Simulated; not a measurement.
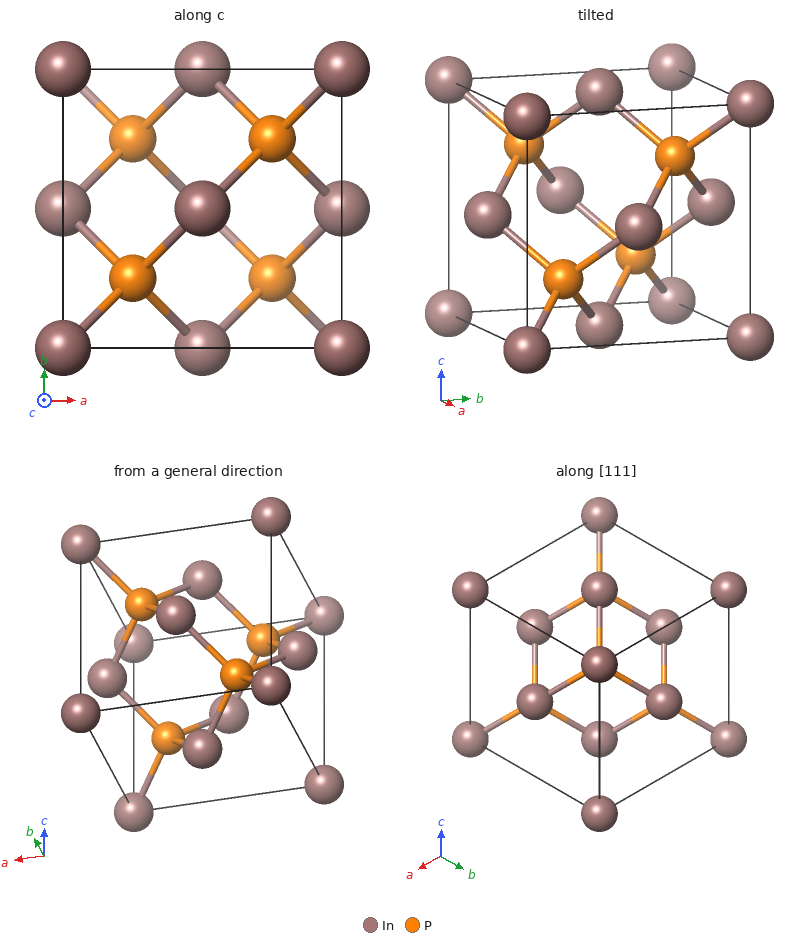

Ball-and-stick representation of a periodic structure, projected along the c axis, slightly off an axis, from a general direction and along [111]. Lines trace the edges of the conventional unit cell.

Sticks mark In–P up to 3.20 Å (cut-off distances).

Q: Find the formula by counting the atoms in the cell.

A: InP. The cell holds 4 In, 4 P, counting shared atoms by their share.

Q: State the lattice type.

A: Face-centred cubic.

Q: What kind of network do the bonds form?

A: The bonds build a three-dimensional framework.

The model was built from a structure as deposited in the Crystallography Open Database. Earlier steps of the study may have refined or changed the cell and positions. The program was used for an electronic-structure calculation on it.

The run behind this (2 atoms in its input) took 22 s (wall time) on one thread of AMD EPYC 7R43 (Zen 3). The host was shared, so the time is rough. The program was a development build.
